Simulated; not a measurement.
# BAs: thermal expansion from first principles

BAs, cubic, space group F4̄3m (No. 216), a = 4.775 Å. Computed with PBE+D3(BJ) phonons from Quantum ESPRESSO in the quasi-harmonic approximation.

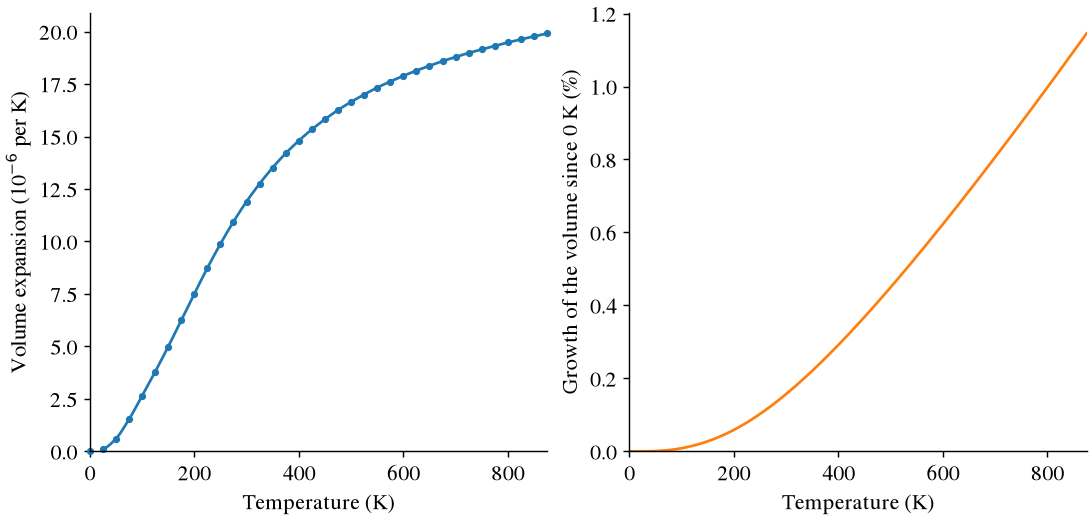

At 300 K the volume grows by 11.9 × 10⁻⁶ per kelvin, which is 4.0 × 10⁻⁶ for a length. From 0 to 875 K the volume grows by 1.15 % in all. The quasi-harmonic approximation behind this lets the phonons depend on the volume and on nothing else, which fails near melting.

Measured cost of this study's runs, whether or not they are used above (PBE+D3(BJ), BAs, cutoff 40 Ry), on shared hosts:

| program | run | atoms | k-mesh | supercell | hardware | runs | wall time |
| --- | --- | --- | --- | --- | --- | --- | --- |
| Quantum ESPRESSO's pw.x | SCF | 2 | 6×6×6 | – | 8 MPI ranks of Arm Neoverse V2 | 1 | 1.2 s |
| Quantum ESPRESSO's pw.x | cell relaxation | 2 | 10×10×10 | – | 8 MPI ranks of Arm Neoverse V2 | 1 | 3.8 s |
| Quantum ESPRESSO's pw.x | SCF | 2 | 12×12×12 | – | 8 MPI ranks of Arm Neoverse V2 | 6 | 1.9 to 2.6 s each |
| Quantum ESPRESSO's d3hess.x | Hessian of the dispersion term | 2 | 12×12×12 | – | 1 thread of Arm Neoverse V2 | 6 | 1.9 to 2.1 s each |
| Quantum ESPRESSO's ph.x | phonons by linear response | 2 | 12×12×12 | – | 8 MPI ranks of Arm Neoverse V2 | 6 | 16 to 24 s each |
| Quantum ESPRESSO's pw.x | SCF | 54 in the unit cell | 3×3×3 | 3×3×3 | 4 MPI ranks of Arm Neoverse V2 | 7 | 11 to 13 min each |

Each time is that of one step. Some steps read the files of earlier runs, which need not all be listed here.

[This study's Quantum ESPRESSO runs used version 7.5.]
